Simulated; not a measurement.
System: Ta₂Ni, space group I4/mcm (No. 140), 6 atoms in the cell.

```cif
data_structure
_symmetry_space_group_name_H-M 'I4/mcm'
_symmetry_Int_Tables_number 140
_cell_length_a 6.2307
_cell_length_b 6.2307
_cell_length_c 4.8661
_cell_angle_alpha 90.000
_cell_angle_beta 90.000
_cell_angle_gamma 90.000
_cell_volume 188.91
loop_
_atom_site_label
_atom_site_type_symbol
_atom_site_symmetry_multiplicity
_atom_site_Wyckoff_symbol
_atom_site_fract_x
_atom_site_fract_y
_atom_site_fract_z
_atom_site_occupancy
Ta1 Ta 8 h 0.15874 0.65874 0.50000 1
Ni1 Ni 4 a 0.00000 0.00000 0.75000 1
```

Level of theory: DFT r2SCAN, scalar-relativistic, plane waves, PAW, no spin polarisation, 10×10×10 k mesh, 500 eV cutoff, Gaussian smearing of 0.1 eV.

What does the calculation give for the electronic structure? The path is Γ–X–M–Γ–Z|Z0–M|X–P–N–Γ.

A metal: 3 bands cross the Fermi level along this path. The last band that the electron count would fill rises to 0.52 eV above the Fermi level between Γ and Z, leaving holes there, and the next band dips to 0.28 eV below it between Γ and Z, holding electrons: an overlap of 0.80 eV. At Γ the nearest levels lie 0.46 eV below and 0.19 eV above the Fermi level. The density of states at the Fermi level is about 5.4 per eV and cell (mean within 0.25 eV), or 0.91 per atom.

The run has no spin polarisation, so a magnetic state may lie lower. Spin-orbit coupling is left out, which matters for Ta.

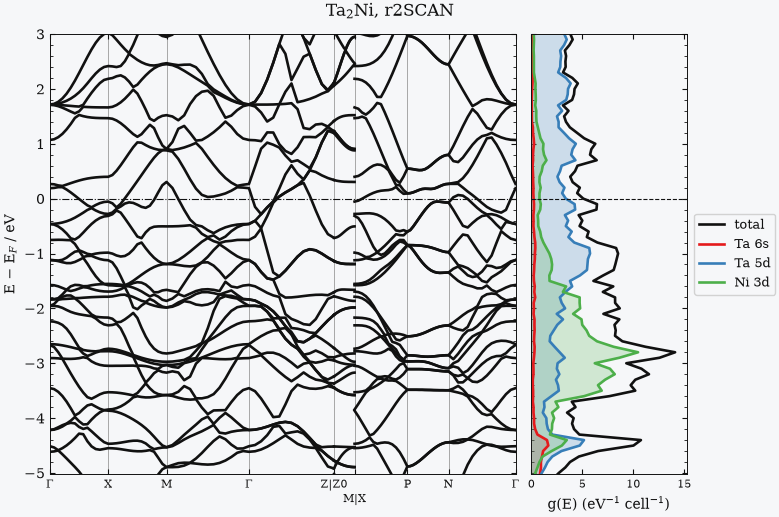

Band structure and density of states. Energies are counted from the Fermi level. The partial curves are projected on Löwdin-orthogonalised atomic shells.

Timing: the r2SCAN single point behind this (6 atoms in its input) took 3.4 min on one thread of Intel Xeon Platinum 8488C (Sapphire Rapids), with a peak memory of 1.2 GiB. Command: `dft run input.yaml --threads 1 --pin off --max-ram 2560MiB --backend cpu --events-out ev --progress --plain --runs-dir out`. The host was shared with other jobs. The program was a development build.
